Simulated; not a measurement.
# Band gap of SnS2 (P-3m1) from density functionals to GW, part 2 of 2

Aim: the gap of SnS2 (P-3m1) at several levels of theory on one structure, with the time that each takes.

Density functionals, hybrids and G0W0, plane waves, PAW. Known limits of the many-body steps: finite bands, screening cutoff and k mesh; no spin-orbit coupling in G0W0.

So far. Step 6 (HSE06 on the 6×6×4 mesh): Over mesh and listed points the gap is 2.243 eV, from k = (0.067, 0.067, 0.000) to k = (0.500, 0.000, 0.350). The least direct gap found is 2.729 eV, at k = (0.000, 0.417, 0.250). On the 6×6×4 mesh alone the same run gives 2.321 eV, so that mesh misses an edge of HSE06: 2.321 − 2.243 = +0.078 eV. HSE06 against PBE: 2.243 − 1.382 = +0.861 eV. The runs also differ in mesh (12×12×4 and 6×6×4), so how much of this comes from the functional alone is not known.

In doubt: masses and optical values from hybrid runs of this build are listed as unsure (steps 10, 11), which bears on the screening that GW takes from such a start.

## (8) DDH-PBE0 on the 6×6×4 mesh

The input asks for a share of exact exchange of one over the crystal's ε∞, which the program works out first.

This step: DFT, dielectric-dependent PBE0 (fraction 1/eps_inf of PBE), plane waves, PAW.

input.yaml

```yaml
crystal:
  lattice:
    - [3.6456, 0.0, 0.0]
    - [-1.8228, 3.157182, 0.0]
    - [0.0, 0.0, 5.8934]
  atoms:
    - { symbol: Sn, position: [0.0, 0.0, 0.0] }
    - { symbol: S, position: [0.3333333333, 0.6666666667, 0.252241485] }
    - { symbol: S, position: [0.6666666667, 0.3333333333, 0.747758515] }
  host: atoms
kpoints:
  mp_grid: { grid: [6, 6, 4] }
  band_path:
    path:
      - [0.0, 0.0, 0.0]
      - [0.50000001, -2.0e-08, 0.0]
      - [0.33333334, 0.33333331, 0.0]
      - [0.0, 0.0, 0.5]
      - [0.50000001, -2.0e-08, 0.5]
      - [0.33333334, 0.33333331, 0.5]
      - [0.066666668, 0.066666662, 0.0]
      - [0.50000001, -2.0e-08, 0.35]
      - [0.0, 0.4166666667, 0.25]
    npoints: 1
hamiltonian:
  xc:
    exchange: pbe
    correlation: pbe
    exx: { coeff: inverse_dielectric }
scf:
  occupations: { method: fixed }
  n_extra_bands: 5
output:
  eigenvalues: true
```

Command:

```sh
dft run input.yaml --threads 3 --pin off --max-ram 92160MiB --backend cuda --events-out ev --progress --plain --runs-dir out --devices 1 --max-vram 13GiB
```

Numbers of over 12 decimals in the logs are rounded to 6 here.

The log of the run:

```text
[...]
the fraction of exact exchange is that of a crystal of Sn1S2
GPUs: using 1 of 1 available (devices: 1).
[...]
a weight of exact exchange comes from the crystal, and the text's number only plans the run
Solving k-mesh 6×6×4 for the fraction of exact exchange
[...]
Fermi energy:    6.016604 eV
[...]
--- Band table (eV; the first three rows and the last of 24) ---
  k-point 0: bands = [... 9 lower, 5.4342, 5.7227, 5.7227, 6.0166, 8.7627, 10.5722, 12.4330, 12.4330, ... 1 higher]
  k-point 1: bands = [... 9 lower, 5.3743, 5.3743, 5.8077, 5.8077, 9.4900, 10.6150, 12.2880, 12.2880, ... 1 higher]
  k-point 2: bands = [... 9 lower, 5.3321, 5.3321, 5.8756, 5.8756, 10.0144, 10.6438, 12.1525, 12.1525, ... 1 higher]
  k-point 23: bands = [... 9 lower, 1.7788, 2.2983, 5.6753, 5.6753, 9.9253, 12.2097, 12.2097, 14.0593, ... 1 higher]
[key lines of the parts left out:]
Free energy (F): -7831.870818 eV
```

It took 45 s on 1 × NVIDIA H100 80GB HBM3 (shared by 6 runs) with 3 threads of AMD EPYC 7R13 (Zen 3), shared host; peak memory 2 GiB.

Numbers from this step:

```yaml
gap: 2.157 eV
valence_top_at: k = (0.067, 0.067, 0.000)
conduction_bottom_at: k = (0.500, 0.000, 0.350)
least_direct_gap: 2.657 eV
exact_exchange_fraction: 0.1277
```

Over mesh and listed points the gap is 2.157 eV, from k = (0.067, 0.067, 0.000) to k = (0.500, 0.000, 0.350). The least direct gap found is 2.657 eV, at k = (0.000, 0.417, 0.250). On the 6×6×4 mesh alone the same run gives 2.236 eV, so that mesh misses an edge of DDH-PBE0: 2.236 − 2.157 = +0.079 eV. DDH-PBE0 against PBE0: 2.157 − 2.936 = −0.779 eV, with the same mesh, files and cutoff, and both edges at the same k points.

## (9) G0W0@PBE, 6×6×4 mesh, 435 empty bands, screening to 200 eV

G0W0 replaces the xc potential by a self-energy built once from the orbitals of the start. Levels are corrected in the window of bands that the input names, at points of the mesh.

This step: G0W0 on PBE, plane waves, PAW.

input.yaml

```yaml
crystal:
  lattice:
    - [3.6456, 0.0, 0.0]
    - [-1.8228, 3.157182, 0.0]
    - [0.0, 0.0, 5.8934]
  atoms:
    - { symbol: Sn, position: [0.0, 0.0, 0.0] }
    - { symbol: S, position: [0.3333333333, 0.6666666667, 0.252241485] }
    - { symbol: S, position: [0.6666666667, 0.3333333333, 0.747758515] }
kpoints:
  mp_grid: { grid: [6, 6, 4] }
hamiltonian:
  xc: pbe
scf:
  occupations: { method: fixed }
gw:
  n_empty_bands: 435
  ecut_chi: 200.0
  qp_bands: [v2, c2]
  qp_kpoints: band_edges
  screening: { model: contour_deformation }
```

The log of the run:

```text
GPUs: using 1 of 1 available (devices: 1).
[...]
GPU FFT provider: cuFFT
GPU libraries: cuBLAS 13.8.2, cuFFT 12.4.0, cuSOLVER 12.3.4
Crystal: 3 atoms, lattice volume = 67.832 Å³
Basis set: ecut = 420 eV, 1315 PW (Γ)
Bands: 17, of which v1, the nominal top of the filled ones, is band 13 counted from 1 (12 counted from 0)
Symmetry: 12 space group operations
[...]
k-points: 24 of 144
[...]
1    15     10.2753    -7.9555    -4.2953   -12.3630  0.7884    10.3878    10.3875  root
[...]
23    12      6.1881   -18.2315     1.9668   -15.5682  0.7301     5.4801     5.4917  root
    23    13      6.1881   -18.2315     1.9668   -15.5682  0.7301     5.4801     5.4917  root
    23    14      9.5320   -11.8486    -4.2206   -16.2970  0.7395     9.7614     9.7599  root
    23    15     11.8056    -7.6780    -4.5343   -12.3767  0.7833    11.9703    11.9700  root
[key lines of the parts left out:]
SCF converged after 7 iterations
Free energy (F): -7829.408598 eV
Fermi energy:    6.525450 eV
```

Elapsed: 60 s, on 1 × NVIDIA H100 80GB HBM3 (shared by 6 runs) with 3 threads; peak memory 2.1 GiB; 94 s of CPU time.

This step gave:

```
bands summed                                    : 448
RPA ε∞ on this mesh (eigenvalues)               : 6.072, 8.590, 8.590
plane waves in the screening matrix             : 415
G0W0 gap over the corrected points              : 2.251 eV
k of the valence top                            : 0, 0, 0
k of the conduction bottom                      : 0, -0.5, 0.25
starting gap on the mesh                        : 1.453 eV
Z at the valence top                            : 0.7337
Z at the conduction bottom                      : 0.7717
least direct G0W0 gap over the corrected points : 2.650 eV
```

Over 21 of 24 irreducible mesh points the G0W0 gap is 2.251 eV, from k = Γ to k = (0.000, -0.500, 0.250). The PBE gap of this run on the mesh is 1.453 eV. The two states that bound the G0W0 gap lie that far apart at the start, so the correction of the gap is 2.251 − 1.453 = +0.798 eV.

## (10) G0W0@HSE06, 6×6×4 mesh, 202 empty bands, screening to 120 eV

This step: G0W0 on HSE06, plane waves, PAW.

input.yaml, as its differences from that of step 9:

```diff
@@ -12,3 +12,3 @@
 hamiltonian:
-  xc: pbe
+  xc: hse06
 scf:
@@ -16,4 +16,4 @@
 gw:
-  n_empty_bands: 435
-  ecut_chi: 200.0
+  n_empty_bands: 202
+  ecut_chi: 120
   qp_bands: [v2, c2]
```

The log of the run:

```text
GPUs: using 1 of 1 available (devices: 1).
[...]
GPU FFT provider: cuFFT
GPU libraries: cuBLAS 13.8.2, cuFFT 12.4.0, cuSOLVER 12.3.4
Crystal: 3 atoms, lattice volume = 67.832 Å³
Basis set: ecut = 420 eV, 1315 PW (Γ)
Bands: 17, of which v1, the nominal top of the filled ones, is band 13 counted from 1 (12 counted from 0)
Symmetry: 12 space group operations
[...]
k-points: 24 of 144
[...]
1    14      9.5011   -11.7930    -3.6238   -15.6055  0.8007     9.6902     9.6899  root
     1    15     10.6156    -7.7363    -4.0078   -11.8296  0.8152    10.7013    10.7012  root
[...]
23    12      5.5426   -18.2651     1.9526   -16.1512  0.7671     5.3810     5.3813  root
    23    13      5.5426   -18.2651     1.9526   -16.1512  0.7671     5.3810     5.3813  root
    23    14      9.9386   -11.5529    -3.8876   -15.7048  0.7789    10.2039    10.2029  root
    23    15     12.2495    -7.4250    -4.1920   -11.6911  0.7983    12.3235    12.3235  root
[key lines of the parts left out:]
Free energy (F): -7834.637971 eV
Fermi energy:    5.883927 eV
```

The job ended after 56 s (1 × NVIDIA H100 80GB HBM3 (shared by 6 runs) with 3 threads; peak memory 1.6 GiB).

This step gave:

| Property | Result |
| --- | --- |
| bands summed | 215 |
| RPA ε∞ on this mesh (eigenvalues) | 4.692, 6.546, 6.546 |
| plane waves in the screening matrix | 197 |
| G0W0 gap over the corrected points | 2.672 eV |
| k of the valence top | 0, 0, 0 |
| k of the conduction bottom | 0, -0.5, 0.25 |
| starting gap on the mesh | 2.321 eV |
| Z at the valence top | 0.7689 |
| Z at the conduction bottom | 0.8041 |
| least direct G0W0 gap over the corrected points | 3.081 eV |

Over 21 of 24 irreducible mesh points the G0W0 gap is 2.672 eV, from k = Γ to k = (0.000, -0.500, 0.250). The HSE06 gap of this run on the mesh is 2.321 eV. The two states that bound the G0W0 gap lie that far apart at the start, so the correction of the gap is 2.672 − 2.321 = +0.351 eV. G0W0@HSE06 against G0W0@PBE with 215 bands (a further run, in the table below): 2.672 − 2.252 = +0.420 eV, with the same mesh, files and cutoffs, and both edges at the same k points.

## (11) G0W0@PBE0, 6×6×4 mesh, 202 empty bands, screening to 120 eV

This step: G0W0 on PBE0, plane waves, PAW.

input.yaml, as its differences from that of step 10:

```diff
@@ -12,3 +12,3 @@
 hamiltonian:
-  xc: hse06
+  xc: pbe0
 scf:
```

The log of the run:

```text
GPUs: using 1 of 1 available (devices: 1).
[...]
GPU FFT provider: cuFFT
GPU libraries: cuBLAS 13.8.2, cuFFT 12.4.0, cuSOLVER 12.3.4
Crystal: 3 atoms, lattice volume = 67.832 Å³
Basis set: ecut = 420 eV, 1315 PW (Γ)
Bands: 17, of which v1, the nominal top of the filled ones, is band 13 counted from 1 (12 counted from 0)
Symmetry: 12 space group operations
[...]
k-points: 24 of 144
[...]
1    14      9.8221   -11.7542    -3.5611   -15.2676  0.8145     9.7744     9.7743  root
     1    15     10.9495    -7.7286    -3.9142   -11.4926  0.8272    10.7996    10.7994  root
[...]
23    12      5.1714   -18.2769     1.8490   -16.5275  0.7837     5.2709     5.2710  root
    23    13      5.1714   -18.2769     1.8490   -16.5275  0.7837     5.2709     5.2710  root
    23    14     10.3149   -11.5401    -3.7854   -15.3210  0.7962    10.3104    10.3104  root
    23    15     12.6011    -7.4071    -4.0755   -11.3230  0.8112    12.4417    12.4415  root
[key lines of the parts left out:]
Free energy (F): -7834.275298 eV
Fermi energy:    5.514822 eV
```

Run time: 44 s. Hardware: 1 × NVIDIA H100 80GB HBM3 (shared by 6 runs) with 3 threads; peak memory 1.6 GiB.

Numbers from this step:

```
bands summed                                    : 215
RPA ε∞ on this mesh (eigenvalues)               : 4.294, 5.883, 5.883
plane waves in the screening matrix             : 197
G0W0 gap over the corrected points              : 2.852 eV
k of the valence top                            : 0, 0.1667, -0.25
k of the conduction bottom                      : 0, -0.5, 0.25
starting gap on the mesh                        : 3.020 eV
Z at the valence top                            : 0.7882
Z at the conduction bottom                      : 0.8180
least direct G0W0 gap over the corrected points : 3.261 eV
```

Over 21 of 24 irreducible mesh points the G0W0 gap is 2.852 eV, from k = (0.000, 0.167, -0.250) to k = (0.000, -0.500, 0.250). The PBE0 gap of this run on the mesh is 3.020 eV. Other states bound it: the two that bound the G0W0 gap lie 3.035 eV apart in PBE0, so state for state the correction is 2.852 − 3.035 = −0.183 eV, while gap against gap it is 2.852 − 3.020 = −0.168 eV. G0W0@PBE0 against G0W0@HSE06 with 215 bands: 2.852 − 2.672 = +0.180 eV. Mesh, set of files and cutoffs are the same, but the valence top lies at another k point, so this need not be the shift of one pair of states. The program's warnings for this run: coarse exchange mesh.

## (12) All levels together

Each gap is the least one over the points named; times are wall times on shared hosts, not benchmarks. A G0W0 time includes the run's own self-consistent start. Runs with listed points see these and the mesh alone, so an edge that moves elsewhere is missed. Rows marked * are further runs, not shown as steps, whose inputs differ from the G0W0 step on the same start in the columns given; solver thresholds can differ too.

| level | mesh | files, cutoff | bands summed, screening | points | gap (eV) | valence top | conduction bottom | least direct gap (eV) | time |
| --- | --- | --- | --- | --- | --- | --- | --- | --- | --- |
| LDA | 12×12×4 | soft_2 PAW, 420 eV | - | mesh and listed points | 1.193 | (0.067, 0.067, 0.000) | (0.500, 0.000, 0.350) | 1.683 | 5.5 s |
| PBEsol | 12×12×4 | soft_2 PAW, 420 eV | - | mesh and listed points | 1.290 | (0.067, 0.067, 0.000) | (0.500, 0.000, 0.350) | 1.801 | 4.3 s |
| PBE | 12×12×4 | soft_2 PAW, 420 eV | - | mesh and path | 1.382 | (0.067, 0.067, 0.000) | (0.500, 0.000, 0.350) | 1.885 | 8.5 s |
| PBE+SOC | 12×12×4 | soft_2 PAW, 420 eV | - | mesh and listed points | 1.382 | (0.067, 0.067, 0.000) | (0.500, 0.000, 0.350) | 1.887 | 14 s |
| HSE06 | 6×6×4 | soft_2 PAW, 420 eV | - | mesh and listed points | 2.243 | (0.067, 0.067, 0.000) | (0.500, 0.000, 0.350) | 2.729 | 35 s |
| PBE0 | 6×6×4 | soft_2 PAW, 420 eV | - | mesh and listed points | 2.936 | (0.067, 0.067, 0.000) | (0.500, 0.000, 0.350) | 3.429 | 21 s |
| DDH-PBE0 | 6×6×4 | soft_2 PAW, 420 eV | - | mesh and listed points | 2.157 | (0.067, 0.067, 0.000) | (0.500, 0.000, 0.350) | 2.657 | 45 s |
| G0W0@PBE* | 6×6×4 | soft_2 PAW, 420 eV | 84, 60 eV | 21 of 24 irreducible mesh points | 2.215 | Γ | (0.000, -0.500, 0.250) | 2.662 | 21 s |
| G0W0@PBE* | 6×6×4 | soft_2 PAW, 420 eV | 215, 120 eV | 21 of 24 irreducible mesh points | 2.252 | Γ | (0.000, -0.500, 0.250) | 2.663 | 32 s |
| G0W0@PBE | 6×6×4 | soft_2 PAW, 420 eV | 448, 200 eV | 21 of 24 irreducible mesh points | 2.251 | Γ | (0.000, -0.500, 0.250) | 2.650 | 60 s |
| G0W0@PBE* | 6×6×2 | soft_2 PAW, 420 eV | 215, 120 eV | 12 of 14 irreducible mesh points | 2.280 | Γ | (0.000, -0.500, -0.500) | 2.757 | 12 s |
| G0W0@HSE06 | 6×6×4 | soft_2 PAW, 420 eV | 215, 120 eV | 21 of 24 irreducible mesh points | 2.672 | Γ | (0.000, -0.500, 0.250) | 3.081 | 56 s |
| G0W0@PBE0 | 6×6×4 | soft_2 PAW, 420 eV | 215, 120 eV | 21 of 24 irreducible mesh points | 2.852 | (0.000, 0.167, -0.250) | (0.000, -0.500, 0.250) | 3.261 | 44 s |

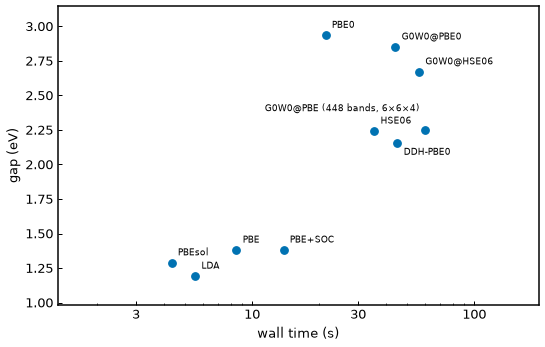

Gap against wall time for the runs shown as steps.

## (13) Outcome

```json
{"LDA, over mesh and listed points": "1.193 eV", "PBEsol, over mesh and listed points": "1.290 eV", "PBE, over mesh and path": "1.382 eV", "PBE+SOC, over mesh and listed points": "1.382 eV", "HSE06, over mesh and listed points": "2.243 eV", "PBE0, over mesh and listed points": "2.936 eV", "DDH-PBE0, over mesh and listed points": "2.157 eV", "G0W0@PBE (448 bands, 6×6×4), over 21 of 24 irreducible mesh points": "2.251 eV", "G0W0@HSE06, over 21 of 24 irreducible mesh points": "2.672 eV", "G0W0@PBE0, over 21 of 24 irreducible mesh points": "2.852 eV", "known limits": "finite bands, screening cutoff and k mesh; no spin-orbit coupling in G0W0"}
```

The rows run from 1.193 eV (LDA) to 2.936 eV (PBE0). They differ in mesh, bands and screening cutoff of G0W0 and the points over which the gap was sought as well as in level, so only pairs that share these are like for like. PBEsol against LDA: 1.290 − 1.193 = +0.097 eV, with the same mesh, files and cutoff, and both edges at the same k points. PBE against PBEsol: 1.382 − 1.290 = +0.092 eV, with the same mesh, files and cutoff, and both edges at the same k points. PBE+SOC against PBE: 1.382 − 1.382 = +0.000 eV, with the same mesh, set of files (read in its fully relativistic form for the spin-orbit run) and cutoff, and both edges at the same k points. The spin-orbit run sees mesh and listed points alone, so its gap is an upper bound: the coupling can move an edge off these points, and the change over the zone, its sign included where it is small, is not known. PBE0 against HSE06: 2.936 − 2.243 = +0.693 eV, with the same mesh, files and cutoff, and both edges at the same k points. DDH-PBE0 against PBE0: 2.157 − 2.936 = −0.779 eV, with the same mesh, files and cutoff, and both edges at the same k points. G0W0@HSE06 against G0W0@PBE with 215 bands: 2.672 − 2.252 = +0.420 eV, with the same mesh, files and cutoffs, and both edges at the same k points. The dielectric-dependent hybrid took 0.128 of exact exchange, against 0.25 in PBE0. G0W0@PBE (448 bands, 6×6×4) moves the gap of its own start on the mesh by 2.251 − 1.453 = +0.798 eV, between the same two levels. Over mesh and path, PBE puts the valence top at k = (0.067, 0.067, 0.000) and conduction bottom at k = (0.500, 0.000, 0.350), where no G0W0 correction was computed. The G0W0 gap over the whole zone is therefore not known from this run; at its settings it can only be equal to or under the 2.251 eV found, and no correction is carried over from another point. For the start itself the gap is 1.382 eV over mesh and path and 1.453 eV on the mesh of the G0W0 run, in runs that differ in mesh (12×12×4 and 6×6×4). G0W0@HSE06 moves the gap of its own start on the mesh by 2.672 − 2.321 = +0.351 eV, between the same two levels. Over mesh and listed points, HSE06 puts the valence top at k = (0.067, 0.067, 0.000) and conduction bottom at k = (0.500, 0.000, 0.350), where no G0W0 correction was computed. The G0W0 gap over the whole zone is therefore not known from this run; at its settings it can only be equal to or under the 2.672 eV found, and no correction is carried over from another point. For the start itself the gap is 2.243 eV over mesh and listed points and 2.321 eV on the mesh of the G0W0 run. G0W0@PBE0 moves the gap of its own start on the mesh by 2.852 − 3.020 = −0.168 eV, with other states at the edges (they lie 3.035 eV apart at the start). Over mesh and listed points, PBE0 puts the valence top at k = (0.067, 0.067, 0.000) and conduction bottom at k = (0.500, 0.000, 0.350), where no G0W0 correction was computed. The G0W0 gap over the whole zone is therefore not known from this run; at its settings it can only be equal to or under the 2.852 eV found, and no correction is carried over from another point. For the start itself the gap is 2.936 eV over mesh and listed points and 3.020 eV on the mesh of the G0W0 run. What spin-orbit coupling does to the G0W0 levels was not computed, so no sum with the G0W0 gap is formed. For G0W0@PBE: from 84 bands and 60 eV to 448 bands and 200 eV the gap moves by 2.251 − 2.215 = +0.036 eV (rung by rung 2.215, 2.252, 2.251 eV); bands and screening cutoff rise together, so their parts are not told apart. The gap turns back along the series (2.215, 2.252, 2.251 eV), so no line is drawn and the limit is not known. The other G0W0 rows are shown at one basis each (215 bands), so their distance from the limit is not known here. With the 6×6×2 mesh in place of the 6×6×4 mesh and all else as in the G0W0@PBE row with 215 bands, the gap differs by 2.280 − 2.252 = +0.028 eV, and that of the start by 1.469 − 1.453 = +0.016 eV; an edge lies at another k point, so this need not be the shift of one pair of states. For G0W0@PBE0: the program's warnings for this run: coarse exchange mesh. The G0W0 runs are scalar-relativistic. G0W0@PBE runs of this series with other atomic data on the same mesh, not shown as steps, give 2.259 eV (hard PAW, 640 eV, 219 bands, screening to 120 eV; the table's row with the same empty bands and screening cutoff has 2.252 eV); where bands and cutoffs differ too, the part of the files is not isolated.

[Paths, hosts, dates, memory and timing lines, banners, echoed tables and standing remarks are left out of the program output.]

[Logs are printed without paths, hosts, clocks, repeated set-up lines and the standing remarks that a program may print on its own settings, such as how far it seeks lower states.]

[Runs of the session that timed out or met a known fault of the program may be left out.]

[Cells called generated may have been cut or substituted from an entry of the Crystallography Open Database or the Materials Project.]

[Hosts, paths, dates, database ids (printed as entryN), source tags and the programs' standing remarks are cut or masked in the printed files.]

[Where an RPA ε∞ is given, it is that of the G0W0 mesh and is not shown converged in it. Names of k-points follow the symmetry that the program found, which can be lower than the space group named. Band edges on a path are those of the sampled points; other points can move an edge, and change direct to indirect where valleys lie close.]

[Hybrid gaps are those of their k-mesh and are not shown converged in it.]
